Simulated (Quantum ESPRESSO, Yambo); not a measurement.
# Excitons of CaF2 (Fluorite): kernels and approximations, part 2 of 3

Wanted: excitons and ε₂ of CaF2 (Fluorite), with cost.

Quantum ESPRESSO 7.5 and Yambo 5.3.0; PBE and many-body steps on it, plane waves. Known limits of the many-body steps: not at the basis limit; bindings not settled in the k mesh.

So far. Step 4 (Screening and self-energy, 6×6×6 mesh, 181 bands …): The gap on the mesh goes from 7.33 eV to 10.35 eV, a correction of +3.02 eV. Step 5 (Excitons): The lowest state lies at 9.414 eV, 1.260 eV under the direct gap.

## (6) Triplet (no exchange term)

Level of this step: Bethe-Salpeter equation on PBE with a scissors shift, plane waves, norm-conserving pseudopotentials (Yambo).

The input, bse4.in:

```
optics
bss
bse
em1s
dipoles
rim_cut
RandQpts= 1000000
RandGvec= 1 RL
Chimod= "HARTREE"
BSKmod= "SEX"
BSEmod= "resonant"
BSSmod= "d"
BSENGexx= 1 RL
BSENGBlk= 6 Ry
% BSEQptR
 1 | 1 |
%
% BSEBands
 10 | 15 |
%
% BEnRange
 0 | 14 | eV
%
% BDmRange
 0.1 | 0.1 | eV
%
BEnSteps= 141
% BLongDir
 1 | 0 | 0 |
%
% BndsRnXs
 1 | 90 |
%
NGsBlkXs= 6 Ry
% LongDrXs
 1 | 1 | 1 |
%
% KfnQP_E
 3.089 | 1.0 | 1.0 |
%
WRbsWF
```

The run is started by

```
$ OMP_NUM_THREADS=1 mpirun -n 4 yambo -F bse4.in -J bse4,bse3_W -C bse4 > bse4.log
```

What it wrote:

```text
 Yambo, version 5.3.0

 [02] CORE Variables Setup
 =========================

  [... cell, symmetries and grids as in the set-up ...]

  [02.05] Energies & Occupations
  ==============================

  [X] === General ===
  [X] Electronic Temperature                        :  0.000000  0.000000 [eV K]
  [X] Bosonic    Temperature                        :  0.000000  0.000000 [eV K]
  [X] Finite Temperature mode                       : no
  [X] El. density                                   :  0.58914E+24 [cm-3]
  [X] Fermi Level                                   :  3.395697 [eV]

  [X] === Gaps and Widths ===
  [X] Conduction Band Min                           :  7.332238 [eV]
  [X] Valence Band Max                              :  0.000000 [eV]
  [X] Filled Bands                                  :  12
  [X] Empty Bands                                   :   13  181
  [X] Direct Gap                                    :  7.584991 [eV]
  [X] Direct Gap localized at k                     :  1
  [X] Indirect Gap                                  :  7.332238 [eV]
  [X] Indirect Gap between kpts                     :  13   1
  [X] Last valence band width                       :  0.829785 [eV]
  [X] 1st conduction band width                     :  2.070350 [eV]

 [03] Transferred momenta grid and indexing
 ==========================================

 IBZ Q-points                                      :  16
 BZ  Q-points                                      :  216

 K/Q-points units:
 rlu = crystal or reduced units; cc = cartesian coordinates; iku = interal k-units

 Q [ 1]         [rlu]:  0.000000  0.000000  0.000000
 Q [ 2]         [rlu]:  0.65164E-17  0.65164E-17  0.16667
 Q [ 3]         [rlu]:  0.13033E-16  0.13033E-16  0.33333
[...]
[K+QP] Fermi Level                                :  0.000000 [eV]

  [K+QP] === Gaps and Widths ===
  [K+QP] Conduction Band Min                        :  10.42124 [eV]
  [K+QP] Valence Band Max                           :  0.000000 [eV]
  [K+QP] Filled Bands                               :  12
  [K+QP] Empty Bands                                :   13  181
  [K+QP] Direct Gap                                 :  10.67399 [eV]
  [K+QP] Direct Gap localized at k                  :  1
  [K+QP] Indirect Gap                               :  10.42124 [eV]
  [K+QP] Indirect Gap between kpts                  :  13   1
  [K+QP] Last valence band width                    :  0.829785 [eV]
  [K+QP] 1st conduction band width                  :  2.070350 [eV]

  [coarse-grid] Minimum Bare Gap        [ev]:  7.332238
  [coarse-grid] Minimum Gap Correction  [ev]:  3.089000

  Eqp @ K [ 1]
  -36.03117 -19.85520 -19.08481 -16.96212 -16.96212 -16.96212  -2.09024  -2.09024
   -2.09024  -0.25275  -0.25275  -0.25275  10.42124  12.27901  12.27901  14.32058
   14.32058  14.32058  20.07466  20.07466  20.07466  25.98528  26.73278  26.73278
  Eqp @ K [ 2]
[...]
Eqp @ K [ 3]
[...]
Eqp @ K [ 8]
[...]
Eqp @ K [ 9]
[...]
[... 5 further rows ...]
   -1.34312  -0.70598  -0.30149  -0.06050  11.46030  12.80801  12.95286  13.37971
   13.98196  17.64990  17.70961  18.91092  19.74707  23.27645  24.96649  25.44882

 [06] Dipoles
 ============

  [06.01] Setup: observables and procedures
  =========================================

  [WARNING] [r,Vnl^pseudo] included in position and velocity dipoles.

  [WARNING] In case H contains other non local terms, these are neglected

 [07] Static Dielectric Matrix
 =============================

    [08.01.05.02] Main kernel loop
    ==============================

    [08.01.05.03] Wave-Function Phases
    ==================================

    [BSE] WF phases found       :  67.05729 [o/o]

   [08.01.06] BSE solver(s) @q1
   ============================

   [08.01.07] Diago Solver @q1
   ===========================

 [11] Game Over & Game summary
```

The lowest triplet lies at 9.383 eV; without spin-orbit coupling triplets are dark, so no spectrum is read.

## (7) Beyond Tamm-Dancoff

bse5.in, as its differences from bse4.in of step 6:

```diff
@@ -10,5 +10,5 @@
 BSKmod= "SEX"
-BSEmod= "resonant"
+BSEmod= "coupling"
 BSSmod= "d"
-BSENGexx= 1 RL
+BSENGexx= 30 Ry
 BSENGBlk= 6 Ry
```

The run is started by

```
$ OMP_NUM_THREADS=1 mpirun -n 4 yambo -F bse5.in -J bse5,bse3_W -C bse5 > bse5.log
```

What it wrote:

```text
 Yambo, version 5.3.0

 [02] CORE Variables Setup
 =========================

  [... cell, symmetries and grids as in the set-up ...]

  [02.05] Energies & Occupations
  ==============================

  [X] === General ===
  [X] Electronic Temperature                        :  0.000000  0.000000 [eV K]
  [X] Bosonic    Temperature                        :  0.000000  0.000000 [eV K]
  [X] Finite Temperature mode                       : no
  [X] El. density                                   :  0.58914E+24 [cm-3]
  [X] Fermi Level                                   :  3.395697 [eV]

  [X] === Gaps and Widths ===
  [X] Conduction Band Min                           :  7.332238 [eV]
  [X] Valence Band Max                              :  0.000000 [eV]
  [X] Filled Bands                                  :  12
  [X] Empty Bands                                   :   13  181
  [X] Direct Gap                                    :  7.584991 [eV]
  [X] Direct Gap localized at k                     :  1
  [X] Indirect Gap                                  :  7.332238 [eV]
  [X] Indirect Gap between kpts                     :  13   1
  [X] Last valence band width                       :  0.829785 [eV]
  [X] 1st conduction band width                     :  2.070350 [eV]

 [03] Transferred momenta grid and indexing
 ==========================================

 IBZ Q-points                                      :  16
 BZ  Q-points                                      :  216

 K/Q-points units:
 rlu = crystal or reduced units; cc = cartesian coordinates; iku = interal k-units

 Q [ 1]         [rlu]:  0.000000  0.000000  0.000000
 Q [ 2]         [rlu]:  0.65164E-17  0.65164E-17  0.16667
 Q [ 3]         [rlu]:  0.13033E-16  0.13033E-16  0.33333
[...]
[K+QP] === Gaps and Widths ===
  [K+QP] Conduction Band Min                        :  10.42124 [eV]
  [K+QP] Valence Band Max                           :  0.000000 [eV]
  [K+QP] Filled Bands                               :  12
  [K+QP] Empty Bands                                :   13  181
  [K+QP] Direct Gap                                 :  10.67399 [eV]
  [K+QP] Direct Gap localized at k                  :  1
  [K+QP] Indirect Gap                               :  10.42124 [eV]
  [K+QP] Indirect Gap between kpts                  :  13   1
  [K+QP] Last valence band width                    :  0.829785 [eV]
  [K+QP] 1st conduction band width                  :  2.070350 [eV]

  [coarse-grid] Minimum Bare Gap        [ev]:  7.332238
  [coarse-grid] Minimum Gap Correction  [ev]:  3.089000

  Eqp @ K [ 1]
  -36.03117 -19.85520 -19.08481 -16.96212 -16.96212 -16.96212  -2.09024  -2.09024
   -2.09024  -0.25275  -0.25275  -0.25275  10.42124  12.27901  12.27901  14.32058
   14.32058  14.32058  20.07466  20.07466  20.07466  25.98528  26.73278  26.73278
  Eqp @ K [ 2]
[...]
Eqp @ K [ 3]
[...]
Eqp @ K [ 8]
[...]
Eqp @ K [ 9]
[...]
[... 5 further rows ...]
   -1.34312  -0.70598  -0.30149  -0.06050  11.46030  12.80801  12.95286  13.37971
   13.98196  17.64990  17.70961  18.91092  19.74707  23.27645  24.96649  25.44882

 [06] Dipoles
 ============

  [06.01] Setup: observables and procedures
  =========================================

  [WARNING] [r,Vnl^pseudo] included in position and velocity dipoles.

  [WARNING] In case H contains other non local terms, these are neglected

 [07] Static Dielectric Matrix
 =============================

    [08.01.05.02] Main kernel loop
    ==============================

    [08.01.05.03] Wave-Function Phases
    ==================================

    [BSE] WF phases found       :  67.05729 [o/o]

   [08.01.06] BSE solver(s) @q1
   ============================

   [08.01.07] Diago Solver @q1
   ===========================

   [WARNING] Parallel non-herm diag not yet implemented. Switching to LK

 [11] Game Over & Game summary
```

This step gave:

```yaml
transitions_in_the_window: 1944
direct_gap_of_the_transition_levels: 10.67 eV
lowest_state: 9.484 eV
first_strong_exciton_over_a_fiftieth_of_the_strongest_listed: 9.584 eV
binding_of_the_lowest_state_below_the_direct_gap: 1.190 eV
coulomb_term_of_one_mesh_cell: 0.9010 eV
```

The binding is 1.3 times the screened Coulomb term of one mesh cell (0.90 eV), so it is not shown settled.

The lowest state lies at 9.484 eV, 1.190 eV under the direct gap.

## (8) Finite momentum (q 2)

bse6.in, as its differences from bse5.in of step 7:

```diff
@@ -10,3 +10,3 @@
 BSKmod= "SEX"
-BSEmod= "coupling"
+BSEmod= "resonant"
 BSSmod= "d"
@@ -15,3 +15,3 @@
 % BSEQptR
- 1 | 1 |
+ 2 | 2 |
 %
```

The run is started by

```
$ OMP_NUM_THREADS=1 mpirun -n 4 yambo -F bse6.in -J bse6,bse3_W -C bse6 > bse6.log
```

What it wrote:

```text
 Yambo, version 5.3.0

 [02] CORE Variables Setup
 =========================

  [... cell, symmetries and grids as in the set-up ...]

  [02.05] Energies & Occupations
  ==============================

  [X] === General ===
  [X] Electronic Temperature                        :  0.000000  0.000000 [eV K]
  [X] Bosonic    Temperature                        :  0.000000  0.000000 [eV K]
  [X] Finite Temperature mode                       : no
  [X] El. density                                   :  0.58914E+24 [cm-3]
[...]
[06] Dipoles
 ============

  [06.01] Setup: observables and procedures
  =========================================

  [WARNING] [r,Vnl^pseudo] included in position and velocity dipoles.

  [WARNING] In case H contains other non local terms, these are neglected

 [07] Static Dielectric Matrix
 =============================

    [08.01.05.02] Main kernel loop
    ==============================

    [08.01.05.03] Wave-Function Phases
    ==================================

    [BSE] WF phases found       :  67.05729 [o/o]

   [08.01.06] BSE solver(s) @q2
   ============================

   [08.01.07] Diago Solver @q2
   ===========================

 [11] Game Over & Game summary
```

Numbers from this step:

```
transitions in the window                                      : 1944
lowest state                                                   : 9.548 eV
first strong exciton (over a fiftieth of the strongest listed) : 9.729 eV
```

The lowest state lies at 9.548 eV.

The ε₂ has structure finer than the step of the table below, so its rows give means over 1 eV, whole bins alone (the curve runs from 0 to 14 eV). Peaks (eV: height): BSE 9.8: 2.85, 10.4: 2.28, 10.8: 2.38, 11.3: 2.04; no electron-hole interaction 12.9: 2.76.

Longitudinal response along q; broadening 0.1 eV; transition window only; momentum transfer q number 2. Limits: finite bands, cutoff and mesh; exciton not shown settled in the k mesh. Table of ε₂ by photon energy; means over each step:

```csv
photon energy (eV),BSE,no electron-hole interaction
1,0.00142,9.5e-4
2,0.00177,0.00113
3,0.00226,0.00137
4,0.00301,0.00170
5,0.00422,0.00217
6,0.00635,0.00287
7,0.0108,0.00398
8,0.0232,0.00593
9,0.129,0.00993
10,1.45,0.0221
11,1.68,0.244
12,0.578,0.683
13,0.226,2.19
```

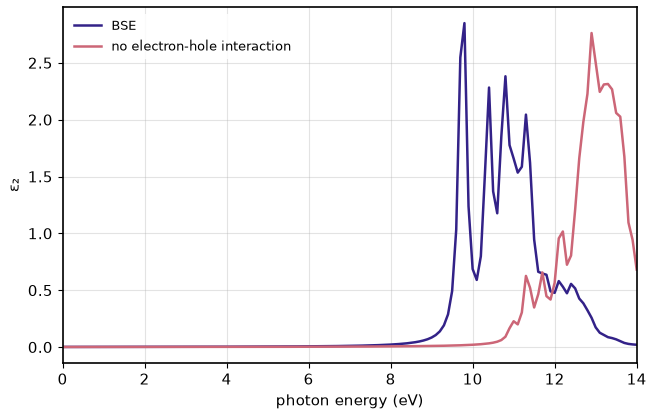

ε₂, plotted against photon energy.

## (9) Finite momentum (q 3)

bse7.in, as its differences from bse6.in of step 8:

```diff
@@ -15,3 +15,3 @@
 % BSEQptR
- 2 | 2 |
+ 3 | 3 |
 %
```

The run is started by

```
$ OMP_NUM_THREADS=1 mpirun -n 4 yambo -F bse7.in -J bse7,bse3_W -C bse7 > bse7.log
```

What it wrote:

```text
 Yambo, version 5.3.0

 [02] CORE Variables Setup
 =========================

  [... cell, symmetries and grids as in the set-up ...]

  [02.05] Energies & Occupations
  ==============================

  [X] === General ===
  [X] Electronic Temperature                        :  0.000000  0.000000 [eV K]
  [X] Bosonic    Temperature                        :  0.000000  0.000000 [eV K]
  [X] Finite Temperature mode                       : no
  [X] El. density                                   :  0.58914E+24 [cm-3]
[...]
[06] Dipoles
 ============

  [06.01] Setup: observables and procedures
  =========================================

  [WARNING] [r,Vnl^pseudo] included in position and velocity dipoles.

  [WARNING] In case H contains other non local terms, these are neglected

 [07] Static Dielectric Matrix
 =============================

    [08.01.05.02] Main kernel loop
    ==============================

    [08.01.05.03] Wave-Function Phases
    ==================================

    [BSE] WF phases found       :  67.05729 [o/o]

   [08.01.06] BSE solver(s) @q3
   ============================

   [08.01.07] Diago Solver @q3
   ===========================

 [11] Game Over & Game summary
```

Numbers from this step:

```
transitions in the window                                      : 1944
lowest state                                                   : 9.660 eV
first strong exciton (over a fiftieth of the strongest listed) : 9.818 eV
```

The lowest state lies at 9.660 eV.

## (10) RPA with local fields (no direct term)

The input, bse8.in:

```
optics
bss
bse
em1s
dipoles
rim_cut
RandQpts= 1000000
RandGvec= 1 RL
Chimod= "HARTREE"
BSKmod= "HARTREE"
BSEmod= "resonant"
BSSmod= "h"
BSENGexx= 30 Ry
BSENGBlk= 6 Ry
% BSEQptR
 1 | 1 |
%
% BSEBands
 8 | 17 |
%
% BEnRange
 0 | 16 | eV
%
% BDmRange
 0.1 | 0.1 | eV
%
BEnSteps= 161
% BLongDir
 1 | 0 | 0 |
%
% BndsRnXs
 1 | 90 |
%
NGsBlkXs= 6 Ry
% LongDrXs
 1 | 1 | 1 |
%
% KfnQP_E
 3.089 | 1.0 | 1.0 |
%
BSHayTrs= -0.02
```

The run is started by

```
$ OMP_NUM_THREADS=1 mpirun -n 4 yambo -F bse8.in -J bse8,bse3_W -C bse8 > bse8.log
```

What it wrote:

```text
 Yambo, version 5.3.0

 [02] CORE Variables Setup
 =========================

  [... cell, symmetries and grids as in the set-up ...]

  [02.05] Energies & Occupations
  ==============================

  [X] === General ===
  [X] Electronic Temperature                        :  0.000000  0.000000 [eV K]
  [X] Bosonic    Temperature                        :  0.000000  0.000000 [eV K]
  [X] Finite Temperature mode                       : no
  [X] El. density                                   :  0.58914E+24 [cm-3]
[...]
=========================

  [08.03] Haydock Solver in the optics basis @q1 using the hermitian scheme
  =========================================================================

  Accuracy (requested)      : -0.020000 [o/o]

  [WARNING] [EPS_extend] Possible inaccuracy in the EPS prolungation

  [WARNING] [EPS_extend] Possible inaccuracy in the EPS prolungation

  [WARNING] [EPS_extend] Possible inaccuracy in the EPS prolungation

  [WARNING] [EPS_extend] Possible inaccuracy in the EPS prolungation

  [WARNING] [EPS_extend] Possible inaccuracy in the EPS prolungation

  [WARNING] [EPS_extend] Possible inaccuracy in the EPS prolungation
  Iterations                :   65

 [11] Game Over & Game summary
```

Numbers from this step:

| Item | Value |
| --- | --- |
| transitions in the window | 5400 |
| direct gap of the transition levels | 10.67 eV |

The ε₂ has structure finer than the step of the table below, so its rows give means over 1 eV, whole bins alone (the curve runs from 0 to 16 eV). Peaks (eV: height): BSE 11.5: 1.00, 13.1: 4.53, 13.5: 4.51; no electron-hole interaction 11.5: 1.31, 13.0: 5.06, 13.5: 4.40.

Field along x; broadening 0.1 eV; transition window only. Limits: finite bands, cutoff and mesh. ε₂ against photon energy; means over each step:

```csv
photon energy (eV),BSE,no electron-hole interaction
1,0.00204,0.00210
2,0.00241,0.00249
3,0.00289,0.00299
4,0.00352,0.00366
5,0.00440,0.00460
6,0.00566,0.00595
7,0.00758,0.00803
8,0.0107,0.0115
9,0.0167,0.0182
10,0.0352,0.0403
11,0.230,0.304
12,0.591,0.745
13,2.93,3.50
14,3.59,3.37
15,2.17,1.80
```

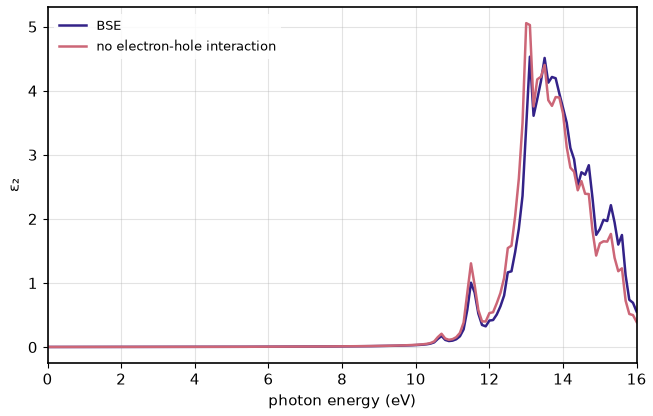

ε₂ against photon energy.

The program warns that the window of bands cuts a degenerate level, which breaks the symmetry of states and spectrum.

## (11) Bands beyond the database

The input, bse9.in:

```
optics
bss
bse
em1s
dipoles
rim_cut
RandQpts= 1000000
RandGvec= 1 RL
Chimod= "HARTREE"
BSKmod= "SEX"
BSEmod= "resonant"
BSSmod= "d"
BSENGexx= 30 Ry
BSENGBlk= 6 Ry
% BSEQptR
 1 | 1 |
%
% BSEBands
 12 | 201 |
%
% BEnRange
 0 | 14 | eV
%
% BDmRange
 0.1 | 0.1 | eV
%
BEnSteps= 141
% BLongDir
 1 | 0 | 0 |
%
% BndsRnXs
 1 | 90 |
%
NGsBlkXs= 6 Ry
% LongDrXs
 1 | 1 | 1 |
%
% KfnQP_E
 3.089 | 1.0 | 1.0 |
%
WRbsWF
```

The run is started by

```
$ OMP_NUM_THREADS=1 mpirun -n 4 yambo -F bse9.in -J bse9,bse3_W -C bse9 > bse9.log
```

What it wrote:

```text
 Yambo, version 5.3.0

 [02] CORE Variables Setup
 =========================

  [... cell, symmetries and grids as in the set-up ...]

  [02.05] Energies & Occupations
  ==============================

  [X] === General ===
  [X] Electronic Temperature                        :  0.000000  0.000000 [eV K]
  [X] Bosonic    Temperature                        :  0.000000  0.000000 [eV K]
  [X] Finite Temperature mode                       : no
  [X] El. density                                   :  0.58914E+24 [cm-3]
  [X] Fermi Level                                   :  3.395697 [eV]

  [X] === Gaps and Widths ===
  [X] Conduction Band Min                           :  7.332238 [eV]
  [X] Valence Band Max                              :  0.000000 [eV]
  [X] Filled Bands                                  :  12
  [X] Empty Bands                                   :   13  181
  [X] Direct Gap                                    :  7.584991 [eV]
  [X] Direct Gap localized at k                     :  1
  [X] Indirect Gap                                  :  7.332238 [eV]
  [X] Indirect Gap between kpts                     :  13   1
  [X] Last valence band width                       :  0.829785 [eV]
  [X] 1st conduction band width                     :  2.070350 [eV]

 [03] Transferred momenta grid and indexing
 ==========================================

 IBZ Q-points                                      :  16
 BZ  Q-points                                      :  216

 K/Q-points units:
 rlu = crystal or reduced units; cc = cartesian coordinates; iku = interal k-units

 Q [ 1]         [rlu]:  0.000000  0.000000  0.000000
 Q [ 2]         [rlu]:  0.65164E-17  0.65164E-17  0.16667
 Q [ 3]         [rlu]:  0.13033E-16  0.13033E-16  0.33333
[...]
[K+QP] El. density                                :  0.58914E+24 [cm-3]
  [K+QP] Fermi Level                                :  0.000000 [eV]

  [K+QP] === Gaps and Widths ===
  [K+QP] Conduction Band Min                        :  10.42124 [eV]
  [K+QP] Valence Band Max                           :  0.000000 [eV]
  [K+QP] Filled Bands                               :  12
  [K+QP] Empty Bands                                :   13  181
  [K+QP] Direct Gap                                 :  10.67399 [eV]
  [K+QP] Direct Gap localized at k                  :  1
  [K+QP] Indirect Gap                               :  10.42124 [eV]
  [K+QP] Indirect Gap between kpts                  :  13   1
  [K+QP] Last valence band width                    :  0.829785 [eV]
  [K+QP] 1st conduction band width                  :  5.159350 [eV]

  [coarse-grid] Minimum Bare Gap        [ev]:  7.332238
  [coarse-grid] Minimum Gap Correction  [ev]:  3.089000

  Eqp @ K [ 1]
  -36.03117 -19.85520 -19.08481 -16.96212 -16.96212 -16.96212  -2.09024  -2.09024
   -2.09024  -0.25275  -0.25275  -0.25275  10.42124  12.27901  12.27901  14.32058
   14.32058  14.32058  20.07466  20.07466  20.07466  25.98528  26.73278  26.73278
  Eqp @ K [ 2]
[...]
Eqp @ K [ 3]
[...]
Eqp @ K [ 8]
[...]
Eqp @ K [ 9]
[...]
[... 5 further rows ...]
   -1.34312  -0.70598  -0.30149  -0.06050  14.54930  15.89701  16.04186  16.46871
   17.07096  20.73890  20.79861  21.99992  19.74707  23.27645  24.96649  25.44882

 [06] Dipoles
 ============

  [06.01] Setup: observables and procedures
  =========================================

  [WARNING] [r,Vnl^pseudo] included in position and velocity dipoles.

  [WARNING] In case H contains other non local terms, these are neglected

 [07] Static Dielectric Matrix
 =============================

 [RD./bse3_W//ndb.em1s_fragment_1]-----------------------------------------------
  X energy range                                   :  0.000000  0.000000 eV

[ERROR] STOP signal received while in[08.01.03] Loading Dipoles @q1
[ERROR] [DIP] Header not correct or missing while reading dipoles
```

The run stopped with an error.

The program's words: [ERROR] STOP signal received while in[08.01.03] Loading Dipoles @q1 [ERROR] [DIP] Header not correct or missing while reading dipoles

The fault put into this input: bands beyond the database.

(Part 2 of 3 ends here.)

[Paths, hosts, dates, memory and timing lines, banners, echoed tables and standing remarks are left out of the program output.]

[Logs are printed without paths, hosts, clocks, repeated set-up lines and the standing remarks that a program may print on its own settings, such as how far it seeks lower states.]

[Runs of the session that timed out or met a known fault of the program may be left out.]

[Hosts, paths, dates, database ids (printed as entryN), source tags and the programs' standing remarks are cut or masked in the printed files.]
